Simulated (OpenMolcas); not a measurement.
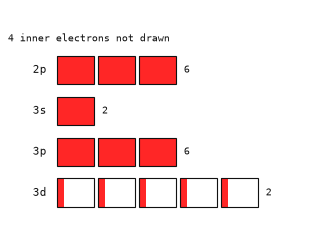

Fig. 1: The outer shells of the leading configuration of the lowest level: a box for each of the 2l + 1 orbitals, shaded by the share of the shell that is filled, with the electron count at the right.

**Multiconfigurational calculation, with input and output: Cr⁴⁺**

Cr⁴⁺, among 6 point charges of −1.43 e at 1.8 Å, octahedron (Oh), whose field is part of the energies. Computed at this level: state-averaged SS-CASPT2, IPEA shift 0.25, imaginary shift 0.1 hartree, closed shells 3s 3p correlated, active space 2 electrons in the shell 3d, basis ANO-RCC-VTZP, DKH2 scalar Hamiltonian, spin-orbit coupling by RASSI with atomic mean-field integrals (OpenMolcas).

**Input file**
```
&GATEWAY
Coord
1

Cr 0.0 0.0 0.0
Basis=ANO-RCC-VTZP
Group=XYZ
NoMove
AngMom=0.0 0.0 0.0
AMFI
XField
3 Angstrom 0
1.800000 0.000000 0.000000 -1.430000
0.000000 1.800000 0.000000 -1.430000
0.000000 0.000000 1.800000 -1.430000
&SEWARD
&RASSCF
FileOrb=start.orb
Symmetry=1
Spin=3
nActEl=2 0 0
Inactive=3 6
Ras2=5 0
CIRoot=10 10 1
SDav=10
CIMx=300
Iter=120 100
PrWF=0.3
OrbListing=Nothing
MaxOrb=0
>>> COPY $Project.JobIph JOB001
&RASSCF
FileOrb=start.orb
Symmetry=1
Spin=1
nActEl=2 0 0
Inactive=3 6
Ras2=5 0
CIRoot=15 15 1
SDav=15
CIMx=300
Iter=120 100
PrWF=0.3
OrbListing=Nothing
MaxOrb=0
>>> COPY $Project.JobIph JOB002
&RASSI
NrOfJobIphs=2 10 15
1 2 3 4 5 6 7 8 9 10
1 2 3 4 5 6 7 8 9 10 11 12 13 14 15
IphNames
JOB001
JOB002
EJob
SpinOrbit
DIPRint=1.0
SOCoupling=1000.0
Subsets=2
Property=9
'ANGMOM' 1 'ANGMOM' 2 'ANGMOM' 3 'MLTPL  1' 1 'MLTPL  1' 2 'MLTPL  1' 3
'AMFI' 1 'AMFI' 2 'AMFI' 3
SOProperty=3
'ANGMOM' 1 'ANGMOM' 2 'ANGMOM' 3
>>> COPY JOB001 $Project.JobIph
&CASPT2
Multistate=10 1 2 3 4 5 6 7 8 9 10
NoMult
Frozen=2 3
IPEA=0.25
Imaginary=0.1
MaxIter=60
WThr=0.0 0.3 0.05
PrWF=0.5
NoMix
>>> COPY JOB002 $Project.JobIph
&CASPT2
Multistate=15 1 2 3 4 5 6 7 8 9 10 11 12 13 14 15
NoMult
Frozen=2 3
IPEA=0.25
Imaginary=0.1
MaxIter=60
WThr=0.0 0.3 0.05
PrWF=0.5
NoMix
```

The file start.orb holds starting orbitals from an earlier step. A driver script formed the levels outside the program, from RASSI's spin-orbit matrix and the CASPT2 energies (for multi-state variants, the effective Hamiltonian), averaged over the components of each term or state. The log and the time are those of the CASPT2 step.

Hardware: 1 thread of Intel Xeon (Granite Rapids), 16 GiB of memory available, shared host.

Run as:
```bash
OMP_NUM_THREADS=1 MOLCAS_MEM=1689 MOLCAS_PROJECT=a pymolcas a.inp > a.log  # once for each step of the input, in one work folder
```

**The program's output (extracts)**
```
--- CASPT2 ---
Orbital specifications:
      -----------------------

      Symmetry species                           1   2
                                                ag  au
      Frozen orbitals                            2   3
      Inactive orbitals                          1   3
      Active orbitals                            5   0
      Secondary orbitals                        22  23
      Deleted orbitals                           0   0
      Number of basis functions                 30  29
Type of calculation                        SS-CASPT2
      Fock operator                              state-specific
      IPEA shift                                 0.25
      Real shift                                 0.00
      Imaginary shift                            0.10
      The input orbitals will be transformed to quasi-canonical
Reference energy:       -1056.1070489468
      E2 (Non-variational):      -0.2991399250
      Shift correction:          -0.0000612472
      E2 (Variational):          -0.2992011722
      Total energy:           -1056.4062501190
      Residual norm:              0.0000000983
      Reference weight:           0.96203
      Contributions to the CASPT2 correlation energy
      Active & Virtual Only:         -0.0055893604
      One Inactive Excited:          -0.1094490805
      Two Inactive Excited:          -0.1841014841
Reference energy:       -1056.1070489468
      E2 (Non-variational):      -0.2992683268
      Shift correction:          -0.0000613732
      E2 (Variational):          -0.2993297000
      Total energy:           -1056.4063786468
      Residual norm:              0.0000001055
      Reference weight:           0.96199
      Contributions to the CASPT2 correlation energy
      Active & Virtual Only:         -0.0055999678
      One Inactive Excited:          -0.1095154135
      Two Inactive Excited:          -0.1841529455
::    CASPT2 Root  1     Total energy:  -1056.40625012
::    CASPT2 Root  2     Total energy:  -1056.40637865
::    CASPT2 Root  3     Total energy:  -1056.40782679
::    CASPT2 Root  4     Total energy:  -1056.39466028
::    CASPT2 Root  5     Total energy:  -1056.39386554
::    CASPT2 Root  6     Total energy:  -1056.39583806
::    CASPT2 Root  7     Total energy:  -1056.37477032
::    CASPT2 Root  8     Total energy:  -1056.32430899
::    CASPT2 Root  9     Total energy:  -1056.32460056
::    CASPT2 Root 10     Total energy:  -1056.32457396
--- CASPT2 ---
Orbital specifications:
      -----------------------

      Symmetry species                           1   2
                                                ag  au
      Frozen orbitals                            2   3
      Inactive orbitals                          1   3
      Active orbitals                            5   0
      Secondary orbitals                        22  23
      Deleted orbitals                           0   0
      Number of basis functions                 30  29
Type of calculation                        SS-CASPT2
      Fock operator                              state-specific
      IPEA shift                                 0.25
      Real shift                                 0.00
      Imaginary shift                            0.10
      The input orbitals will be transformed to quasi-canonical
Reference energy:       -1056.0301467340
      E2 (Non-variational):      -0.3159152445
      Shift correction:          -0.0000737242
      E2 (Variational):          -0.3159889686
      Total energy:           -1056.3461357026
      Residual norm:              0.0000003441
      Reference weight:           0.95797
      Contributions to the CASPT2 correlation energy
      Active & Virtual Only:         -0.0138378829
      One Inactive Excited:          -0.1093546418
      Two Inactive Excited:          -0.1927227197
Reference energy:       -1056.0301467340
      E2 (Non-variational):      -0.3153050003
      Shift correction:          -0.0000730145
      E2 (Variational):          -0.3153780148
      Total energy:           -1056.3455247488
      Residual norm:              0.0000002129
      Reference weight:           0.95816
      Contributions to the CASPT2 correlation energy
      Active & Virtual Only:         -0.0137096600
      One Inactive Excited:          -0.1090480844
      Two Inactive Excited:          -0.1925472559
::    CASPT2 Root  1     Total energy:  -1056.34613570
::    CASPT2 Root  2     Total energy:  -1056.34552475
::    CASPT2 Root  3     Total energy:  -1056.34547031
::    CASPT2 Root  4     Total energy:  -1056.34022545
::    CASPT2 Root  5     Total energy:  -1056.34025318
::    CASPT2 Root  6     Total energy:  -1056.30396583
::    CASPT2 Root  7     Total energy:  -1056.30386086
::    CASPT2 Root  8     Total energy:  -1056.30396272
::    CASPT2 Root  9     Total energy:  -1056.29175705
::    CASPT2 Root 10     Total energy:  -1056.29286788
::    CASPT2 Root 11     Total energy:  -1056.29301730
::    CASPT2 Root 12     Total energy:  -1056.29576860
::    CASPT2 Root 13     Total energy:  -1056.28972404
::    CASPT2 Root 14     Total energy:  -1056.28961873
::    CASPT2 Root 15     Total energy:  -1056.15992196
```

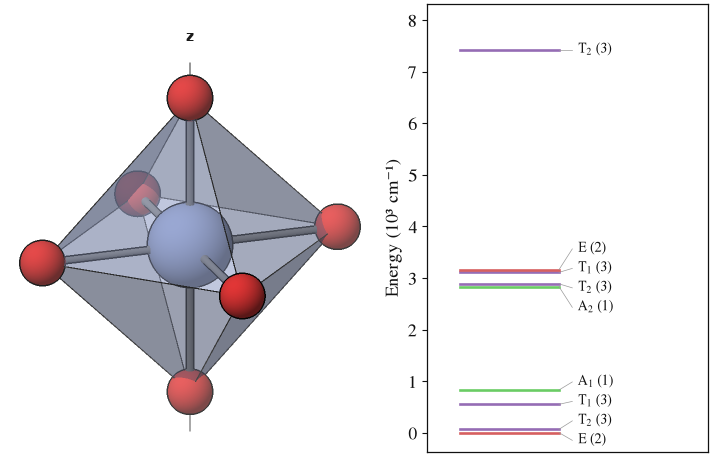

Fig. 2: Cr⁴⁺ (3d²) among 6 point charges of −1.43 e at 1.8 Å, arranged as: octahedron (Oh), with its levels. Labels give the representation in O, Td, D4 or D3 as the site allows (double group for half-integer spin) where it could be assigned and, in brackets, the degeneracy; spin-free states, where drawn, share the zero of the spin-orbit levels. The ground level is E, doubly degenerate, 100 % from states of spin multiplicity 3. Its principal g values are all close to zero. The next level lies at 66 cm⁻¹ (T₂).

**Key numbers**

- outcome: converged; degenerate states are split by up to 433 cm⁻¹
- energy of the lowest spin-free term: −1056.40682 hartree
- energy of the lowest spin-orbit level: −1056.40842 hartree
- CASPT2 correlation energy: −0.2998 hartree
- largest spread among components of a term: 432.9 cm⁻¹
- lowest reference weight: 0.952
- wall time: 2 s

**Notes**

The components of ³T2, which symmetry makes degenerate, are split by 433 cm⁻¹ in CASPT2, and those of 4 more by over 50 cm⁻¹. This is an artefact; the levels of such states rest on averages and are uncertain by about as much. Limits: point charges lack covalency, field too small at true ligand charges.
